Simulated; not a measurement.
# Levels of theory for the phonons of LaB6 (Pm-3m), part 3 of 3

Aim: how much do the phonons of LaB6 (Pm-3m) hang on the functional and the potentials, and what does each cost?

DFT PBEsol, scalar-relativistic, plane waves, PAW; PAW set soft_1 (the session's first sound run).

So far, highest optical mode at the zone centre (no LO-TO term) (cm⁻¹): step 4 (phonons at this level, cutoff 420 eV, spin none, PBEsol, PAW; PAW set soft_1) 1286; step 6 (LDA, PAW; PAW set soft_1, cell volume -2.3 %) 1304; step 8 (PBE, PAW; PAW set soft_1, cell volume +1.8 %) 1251.

## (10) Phonons at this level, cutoff 420 eV, spin none (run 4)

Level of this step: DFT PBE+D3(BJ), scalar-relativistic, plane waves, PAW; PAW set soft_1.

Phonons at this level's own cell.

File input.yaml:

```yaml
crystal:
  lattice:
    - [4.1228527167, 0.0, 0.0]
    - [0.0, 4.1228527167, 0.0]
    - [0.0, 0.0, 4.1228527167]
  atoms:
    - { symbol: La, position: [0.0, 0.0, 0.0] }
    - { symbol: B, position: [0.1995010822, 0.5, 0.5] }
    - { symbol: B, position: [0.5, 0.1995010822, 0.5] }
    - { symbol: B, position: [0.8004989178, 0.5, 0.5] }
    - { symbol: B, position: [0.5, 0.8004989178, 0.5] }
    - { symbol: B, position: [0.5, 0.5, 0.1995010822] }
    - { symbol: B, position: [0.5, 0.5, 0.8004989178] }
kpoints:
  mp_grid: { grid: [8, 8, 8] }
hamiltonian:
  xc: pbe
  dispersion: d3bj
  pseudopotentials: { kind: paw, paw: { folder: soft_1 } }
scf:
  occupations: { method: methfessel_paxton, width: 0.2 }
output:
  eigenvalues: true
phonons:
  method: dfpt
```

The run is started by

```bash
$ dft run input.yaml --threads 4 --pin off --max-ram 16384MiB --backend cpu --events-out ev --progress --plain --runs-dir out
```

Numbers of over 12 decimals in the logs are rounded to 6 here.

The program printed:

```text
[...]
Crystal: 7 atoms, lattice volume = 70.080 Å³
Basis set: ecut = 420 eV, 1357 PW (Γ), exchange–correlation on 60×60×60 points (8 copies of the dense FFT grid, shifted against one another)
Bands: 22, of which v1, the nominal top of the filled ones, is band 15 counted from 1 (14 counted from 0)
Symmetry: 48 space group operations
k-points: 125 of 512 (irreducible under 4 space group operations, time reversal used)
[...]
ASR residual: 5.577e-6 → 0.000e0 eV/Å²; symmetrization residual: 1.706e-7 eV/Å²
  pairwise dispersion correction: d3bj (s6 = 1.0, s8 = 0.7875, a1 = 0.4289, a2_bohr = 4.4407), with the weights of each atom's references fixed at the reference crystal's, and the forces and stress that the weights' published response gives there kept as a pressure on the atom's counted neighbours (hamiltonian.dispersion)
  ASR residual per site (eV/Å²): 2.39e-6 5.58e-6 5.58e-6 5.58e-6 5.58e-6 5.58e-6 5.58e-6
[...]
[key lines of the parts left out:]
SCF converged after 11 iterations
Free energy (F): -7191.557799 eV
Fermi energy:    12.309302 eV
```

It took 24 s on 4 threads of Arm Neoverse V1, shared host; peak memory 1.1 GiB; 92 s of CPU time.

The highest optical mode at the zone centre (no LO-TO term) is 1292.5 cm⁻¹, +6.7 cm⁻¹ against the base run, at a volume -0.5 % from the base. Acoustic zeros apart, the lowest mode solved is real, 192 cm⁻¹.

## (11) Relaxation at the next level, cutoff 500 eV, spin none

The meta-GGA r2SCAN uses the kinetic energy density and often gives cells nearer experiment than a GGA. The cell is relaxed at this level first, starting from the base cell; the level goes from PBEsol, PAW; PAW set soft_1 to r2SCAN, PAW; PAW set soft_1, with a cutoff of 500 eV.

This step: DFT r2SCAN, scalar-relativistic, plane waves, PAW; PAW set soft_1.

File input.yaml:

```yaml
crystal:
  lattice:
    - [4.129469764, 0.0, 0.0]
    - [0.0, 4.129469764, 0.0]
    - [0.0, 0.0, 4.129469764]
  atoms:
    - { symbol: La, position: [0.0, 0.0, 0.0] }
    - { symbol: B, position: [0.1996567883, 0.5, 0.5] }
    - { symbol: B, position: [0.5, 0.1996567883, 0.5] }
    - { symbol: B, position: [0.8003432117, 0.5, 0.5] }
    - { symbol: B, position: [0.5, 0.8003432117, 0.5] }
    - { symbol: B, position: [0.5, 0.5, 0.1996567883] }
    - { symbol: B, position: [0.5, 0.5, 0.8003432117] }
kpoints:
  mp_grid: { grid: [8, 8, 8] }
hamiltonian:
  xc: r2scan
  pseudopotentials: { kind: paw, paw: { folder: soft_1 } }
scf:
  occupations: { method: methfessel_paxton, width: 0.2 }
output:
  forces: true
  stress: true
  eigenvalues: true
  write_density: true
  write_potential: true
  elf: true
  volumetric_format: npy
relax:
  adjacent_minimum: "off"
  f_tol: 0.001
  max_steps: 60
  cell: { stress_tol: 0.01 }
```

The program printed:

```text
[...]
Crystal: 7 atoms, lattice volume = 70.418 Å³
Basis set: ecut = 500 eV, 1791 PW (Γ), exchange–correlation on 128×128×128 points (64 copies of the dense FFT grid, shifted against one another)
Bands: 22, of which v1, the nominal top of the filled ones, is band 15 counted from 1 (14 counted from 0)
Symmetry: 48 space group operations
[...]
k-points: 35 of 512
[...]
- [4.151911, 0, 0]
    - [0, 4.151911, 0]
    - [0, 0, 4.151911]
  atoms:
    - { symbol: La, position: [0, 0, 0] }
    - { symbol: B, position: [0.200026, 0.500000, 0.500000] }
    - { symbol: B, position: [0.500000, 0.200026, 0.500000] }
    - { symbol: B, position: [0.799974, 0.500000, 0.500000] }
    - { symbol: B, position: [0.500000, 0.799974, 0.500000] }
    - { symbol: B, position: [0.500000, 0.500000, 0.200026] }
    - { symbol: B, position: [0.500000, 0.500000, 0.799974] }
[key lines of the parts left out:]
SCF converged after 4 iterations
Free energy (F): -7208.596191 eV
Fermi energy:    12.242591 eV
P = ⅓ Tr σ = -0.0009 GPa (-0.009 kbar)
```

Elapsed: 16 s, on 4 threads; peak memory 0.56 GiB.

Step by step:

```csv
step,energy less that of the first step (eV),largest force component (eV/Å),pressure (GPa),volume (Å³)
1,0.0000,0.0399,2.98,70.42
2,-0.0101,0.0383,0.68,71.32
3,-0.0106,0.0258,0.07,71.55
4,-0.0107,0.0056,-0.01,71.57
5,-0.0107,0.0001,0.00,71.57
6*,-0.0108,0.0000,0.00,71.57
```

Relaxation steps marked * repeat the geometry before them on a plane-wave basis chosen anew for their cell, so energy and pressure can jump there.

Forces are held to the 48 operations that the run works with; a distortion that breaks them can't arise in this run.

```csv
"conventional cell, symmetrised",before,after,change
a (Å),4.129,4.152,+0.5 %
b (Å),4.129,4.152,+0.5 %
c (Å),4.129,4.152,+0.5 %
volume (Å³/atom),10.06,10.22,+1.6 %
```

The relaxed structure:

```cif
data_structure
_symmetry_space_group_name_H-M 'P 1'
_symmetry_Int_Tables_number 1
_cell_length_a 4.1519
_cell_length_b 4.1519
_cell_length_c 4.1519
_cell_angle_alpha 90.000
_cell_angle_beta 90.000
_cell_angle_gamma 90.000
_cell_volume 71.57
loop_
_atom_site_label
_atom_site_type_symbol
_atom_site_fract_x
_atom_site_fract_y
_atom_site_fract_z
_atom_site_occupancy
La1 La 0.00000 0.00000 0.00000 1
B2 B 0.20003 0.50000 0.50000 1
B3 B 0.50000 0.20003 0.50000 1
B4 B 0.79997 0.50000 0.50000 1
B5 B 0.50000 0.79997 0.50000 1
B6 B 0.50000 0.50000 0.20003 1
B7 B 0.50000 0.50000 0.79997 1
```

The volume is 10.22 Å³/atom, +1.6 % against the base level.

## (12) Phonons at this level, cutoff 500 eV, spin none

Phonons at this level's own cell.

input.yaml, the sections that differ from step 11:

```yaml
crystal:
  lattice:
    - [4.1519109546, 0.0, 0.0]
    - [0.0, 4.1519109546, 0.0]
    - [0.0, 0.0, 4.1519109546]
  atoms:
    - { symbol: La, position: [0.0, 0.0, 0.0] }
    - { symbol: B, position: [0.2000259369, 0.5, 0.5] }
    - { symbol: B, position: [0.5, 0.2000259369, 0.5] }
    - { symbol: B, position: [0.7999740631, 0.5, 0.5] }
    - { symbol: B, position: [0.5, 0.7999740631, 0.5] }
    - { symbol: B, position: [0.5, 0.5, 0.2000259369] }
    - { symbol: B, position: [0.5, 0.5, 0.7999740631] }
output:
  eigenvalues: true
phonons:
  method: dfpt
# kpoints, hamiltonian, scf: as in step 11
# relax: removed
```

The program printed:

```text
[...]
Crystal: 7 atoms, lattice volume = 71.572 Å³
Basis set: ecut = 500 eV, 1839 PW (Γ), exchange–correlation on 160×160×160 points (125 copies of the dense FFT grid, shifted against one another)
Bands: 22, of which v1, the nominal top of the filled ones, is band 15 counted from 1 (14 counted from 0)
Symmetry: 48 space group operations
k-points: 170 of 512 (irreducible under 2 space group operations, time reversal used)
[...]
k-point 2: bands = [... 11 lower, 9.1528, 9.1528, 10.4590, 10.7776, 13.6645, 13.6645, 14.0105, 14.3821, ... 3 higher]
  k-point 169: bands = [... 11 lower, 9.7150, 9.7150, 9.7150, 13.8834, 14.2072, 14.2072, 14.2072, 14.2305, ... 3 higher]
[...]
ASR residual: 8.983e-5 → 0.000e0 eV/Å²; symmetrization residual: 1.299e-6 eV/Å²
  ASR residual per site (eV/Å²): 5.48e-5 8.98e-5 8.98e-5 8.98e-5 8.98e-5 8.98e-5 8.98e-5
[...]
[key lines of the parts left out:]
SCF converged after 10 iterations
Free energy (F): -7208.596190 eV
Fermi energy:    12.242590 eV
```

Elapsed: 1.7 min, on 4 threads; peak memory 2.2 GiB; 6.7 min of CPU time.

The highest optical mode at the zone centre (no LO-TO term) is 1256.5 cm⁻¹, -29.3 cm⁻¹ against the base run, at a volume +1.6 % from the base. Acoustic zeros apart, the lowest mode solved is real, 191 cm⁻¹.

## (13) Relaxation at the next level, cutoff 420 eV, spin spin-orbit

PBE is the common GGA; it tends to give cells a little large. Spin-orbit coupling is switched on, since it can soften modes where heavy elements set the states near the gap or the Fermi level. The cell is relaxed at this level first, starting from the base cell; the level goes from PBEsol, PAW; PAW set soft_1 to PBE+SOC, PAW; PAW set soft_1. More than one thing changes, so a shift can't be laid on one alone.

This step: DFT PBE, spin-orbit coupling, plane waves, PAW; PAW set soft_1.

File input.yaml:

```yaml
crystal:
  lattice:
    - [4.129469764, 0.0, 0.0]
    - [0.0, 4.129469764, 0.0]
    - [0.0, 0.0, 4.129469764]
  atoms:
    - { symbol: La, position: [0.0, 0.0, 0.0] }
    - { symbol: B, position: [0.1996567883, 0.5, 0.5] }
    - { symbol: B, position: [0.5, 0.1996567883, 0.5] }
    - { symbol: B, position: [0.8003432117, 0.5, 0.5] }
    - { symbol: B, position: [0.5, 0.8003432117, 0.5] }
    - { symbol: B, position: [0.5, 0.5, 0.1996567883] }
    - { symbol: B, position: [0.5, 0.5, 0.8003432117] }
kpoints:
  mp_grid: { grid: [8, 8, 8] }
hamiltonian:
  xc: pbe
  pseudopotentials: { kind: paw_fr, paw: { folder: soft_1 } }
scf:
  occupations: { method: methfessel_paxton, width: 0.2 }
output:
  forces: true
  stress: true
  eigenvalues: true
magnetization:
  noncollinear: true
  spin_orbit: true
relax:
  adjacent_minimum: "off"
  f_tol: 0.001
  max_steps: 60
  cell: { stress_tol: 0.01 }
```

The program printed:

```text
[...]
non-collinear run that drives no moment, with spin-orbit: no starting moment large enough to seed its density (crystal.atoms[].spin), no starting occupations that ask for one, no magnetisation constraint and no magnetic field, so the semilocal B_xc is pinned to zero
Crystal: 7 atoms, lattice volume = 70.418 Å³
[...]
cell:  # Å, volume = 71.7016 Å³
    - [4.154413, 0, 0]
    - [0, 4.154413, 0]
    - [0, 0, 4.154413]
  atoms:
    - { symbol: La, position: [0, 0, 0] }
    - { symbol: B, position: [0.199820, 0.5, 0.5] }
    - { symbol: B, position: [0.5, 0.199820, 0.5] }
    - { symbol: B, position: [0.800180, 0.5, 0.5] }
    - { symbol: B, position: [0.5, 0.800180, 0.5] }
    - { symbol: B, position: [0.5, 0.5, 0.199820] }
    - { symbol: B, position: [0.5, 0.5, 0.800180] }
[key lines of the parts left out:]
SCF converged after 7 iterations
Magnetization: |M| = 0.0000 μB,  M = (+0.0000, +0.0000, +0.0000) μB
Free energy (F): -7195.031788 eV
Fermi energy:    12.013655 eV
P = ⅓ Tr σ = 0.0001 GPa (0.001 kbar)
```

Wall time 63 s (4 threads); peak memory 0.75 GiB; 4.1 min of CPU time.

The volume is 10.24 Å³/atom, +1.8 % against the base level.

## (14) Phonons at this level, cutoff 420 eV, spin spin-orbit

Phonons at this level's own cell.

input.yaml, the sections that differ from step 13:

```yaml
crystal:
  lattice:
    - [4.1544134258, 0.0, 0.0]
    - [0.0, 4.1544134258, 0.0]
    - [0.0, 0.0, 4.1544134258]
  atoms:
    - { symbol: La, position: [0.0, 0.0, 0.0] }
    - { symbol: B, position: [0.1998202224, 0.5, 0.5] }
    - { symbol: B, position: [0.5, 0.1998202224, 0.5] }
    - { symbol: B, position: [0.8001797776, 0.5, 0.5] }
    - { symbol: B, position: [0.5, 0.8001797776, 0.5] }
    - { symbol: B, position: [0.5, 0.5, 0.1998202224] }
    - { symbol: B, position: [0.5, 0.5, 0.8001797776] }
output:
  eigenvalues: true
phonons:
  method: dfpt
# kpoints, hamiltonian, scf, magnetization: as in step 13
# relax: removed
```

The program printed:

```text
[...]
Crystal: 7 atoms, lattice volume = 71.702 Å³
Basis set: ecut = 420 eV, 1365 PW (Γ), exchange–correlation on 60×60×60 points (8 copies of the dense FFT grid, shifted against one another)
Bands: 44, of which v1, the nominal top of the filled ones, is band 29 counted from 1 (28 counted from 0)
Symmetry: 48 space group operations + 48 with time reversal
[...]
k-point 2: bands = [... 25 lower, 9.1939, 10.3901, 10.3901, 10.6224, 10.6224, 13.3094, 13.3094, 13.3441, ... 11 higher]
  k-point 124: bands = [... 25 lower, 9.6781, 9.6809, 9.6809, 13.4775, 13.4775, 13.6701, 13.6701, 13.6701, ... 11 higher]
[...]
ASR residual: 6.877e-6 → 0.000e0 eV/Å²; symmetrization residual: 2.433e-7 eV/Å²
  ASR residual per site (eV/Å²): 5.00e-6 6.88e-6 6.88e-6 6.88e-6 6.88e-6 6.88e-6 6.88e-6
[...]
[key lines of the parts left out:]
SCF converged after 11 iterations
Magnetization: |M| = 0.0000 μB,  M = (+0.0000, +0.0000, +0.0000) μB
Free energy (F): -7195.031788 eV
Fermi energy:    12.013655 eV
```

Elapsed: 2.6 min, on 4 threads; peak memory 3.1 GiB; 10 min of CPU time.

The highest optical mode at the zone centre (no LO-TO term) is 1251.0 cm⁻¹, -34.8 cm⁻¹ against the base run, at a volume +1.8 % from the base. Acoustic zeros apart, the lowest mode solved is real, 182 cm⁻¹.

## (15) Side by side

Times are for 4 threads of Arm Neoverse V1, shared host. Results by setting:

```csv
no.,level,highest optical mode at the zone centre (no LO-TO term) (cm⁻¹),volume per atom (Å³),lowest optical zone-centre mode (cm⁻¹),time,memory (GiB)
1,"PBEsol, PAW; PAW set soft_1",1286,10.06,186.8,24 s,1.1
2,"LDA, PAW; PAW set soft_1",1304,9.830,194.2,24 s,1.0
3,"PBE, PAW; PAW set soft_1",1251,10.24,181.9,24 s,1.1
4,"PBE+D3(BJ), PAW; PAW set soft_1",1293,10.01,192.2,24 s,1.1
5,"r2SCAN, PAW; PAW set soft_1",1256,10.22,191.5,1.7 min,2.2
6,"PBE+SOC, PAW; PAW set soft_1",1251,10.24,181.8,2.6 min,3.1
```

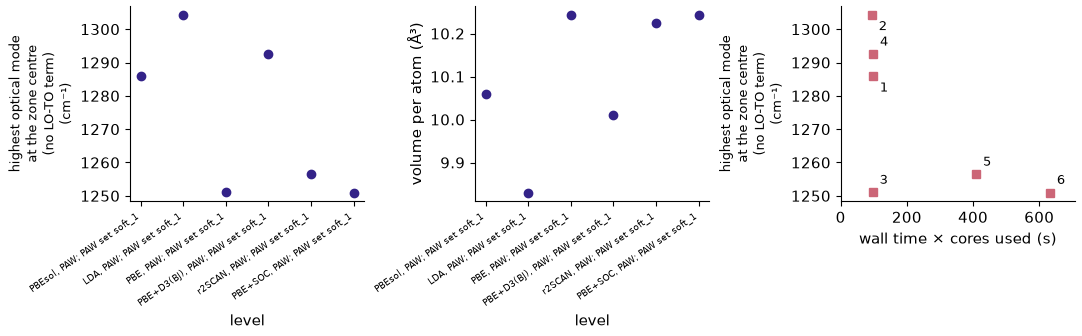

The series as plots; the last panel sets the first result against cost, with the runs numbered as in the table.

## (16) The ladder

All rungs together, with their cost.

Cost is the CPU time of the rung's last relaxation and its phonon run. Ladder, by row:

```csv
level,volume (Å³/atom),gap on mesh (eV),highest optical mode at Γ (cm⁻¹),"lowest solved mode, acoustic zeros apart (cm⁻¹)",highest frequency (cm⁻¹),zero-point energy (eV/cell),mean ε∞,core-minutes
"PBEsol, PAW; PAW set soft_1",10.06,0,1286,186.8,–,–,–,1.8
"LDA, PAW; PAW set soft_1",9.83,0,1304,194.2,–,–,–,2
"PBE, PAW; PAW set soft_1",10.24,0,1251,181.9,–,–,–,2.1
"PBE+D3(BJ), PAW; PAW set soft_1",10.01,0,1292,192.2,–,–,–,1.9
"r2SCAN, PAW; PAW set soft_1",10.22,0,1256,191.5,–,–,–,7.6
"PBE+SOC, PAW; PAW set soft_1",10.24,0,1251,181.8,–,–,–,14.4
```

## (17) What came out

| Quantity | Value |
| --- | --- |
| highest optical mode at the zone centre (no LO-TO term), PBEsol, PAW; PAW set soft_1 | 1286 cm⁻¹ |
| highest optical mode at the zone centre (no LO-TO term), LDA, PAW; PAW set soft_1 | 1304 cm⁻¹ |
| highest optical mode at the zone centre (no LO-TO term), PBE, PAW; PAW set soft_1 | 1251 cm⁻¹ |
| highest optical mode at the zone centre (no LO-TO term), PBE+D3(BJ), PAW; PAW set soft_1 | 1293 cm⁻¹ |
| highest optical mode at the zone centre (no LO-TO term), r2SCAN, PAW; PAW set soft_1 | 1256 cm⁻¹ |
| highest optical mode at the zone centre (no LO-TO term), PBE+SOC, PAW; PAW set soft_1 | 1251 cm⁻¹ |

What this shows: By the CPU time of the phonon run, the cheapest rung within 2 % of the dearest one (PBE+SOC, PAW; PAW set soft_1, 1251 cm⁻¹) in this frequency is PBE, PAW; PAW set soft_1 (1251 cm⁻¹). Cost alone does not say which rung is right; that takes a measurement or a higher method. Across the rungs the highest optical mode at the zone centre (no LO-TO term) spans 1251 cm⁻¹ (PBE+SOC, PAW; PAW set soft_1) to 1304 cm⁻¹ (LDA, PAW; PAW set soft_1), a spread of 4.1 % of the base value, while the cell spans 9.83 (LDA, PAW; PAW set soft_1) to 10.24 Å³/atom (PBE, PAW; PAW set soft_1). The phonon runs cost from 88 s (LDA, PAW; PAW set soft_1) to 10 min (PBE+SOC, PAW; PAW set soft_1) of CPU time. The lowest optical mode at Γ spans 182 cm⁻¹ (PBE+SOC, PAW; PAW set soft_1) to 194 cm⁻¹ (LDA, PAW; PAW set soft_1). With no gap, or one that is small against the smearing, the frequencies hang on the k mesh and the smearing, most of all near Kohn anomalies. The phonon runs are without spin polarisation, although the cell has an odd electron count. The PAW files were made for PBE and serve the other functionals too. In the phonons the program treats the change of the C6 weights of the dispersion term with coordination only in part. These are harmonic frequencies at zero temperature: anharmonic shifts, linewidths and thermal expansion are left out.

[Logs are printed without paths, hosts, clocks, repeated set-up lines and the standing remarks that a program may print on its own settings, such as how far it seeks lower states.]

[Hosts, paths, dates, database ids (printed as entryN), source tags and the programs' standing remarks are cut or masked in the printed files.]
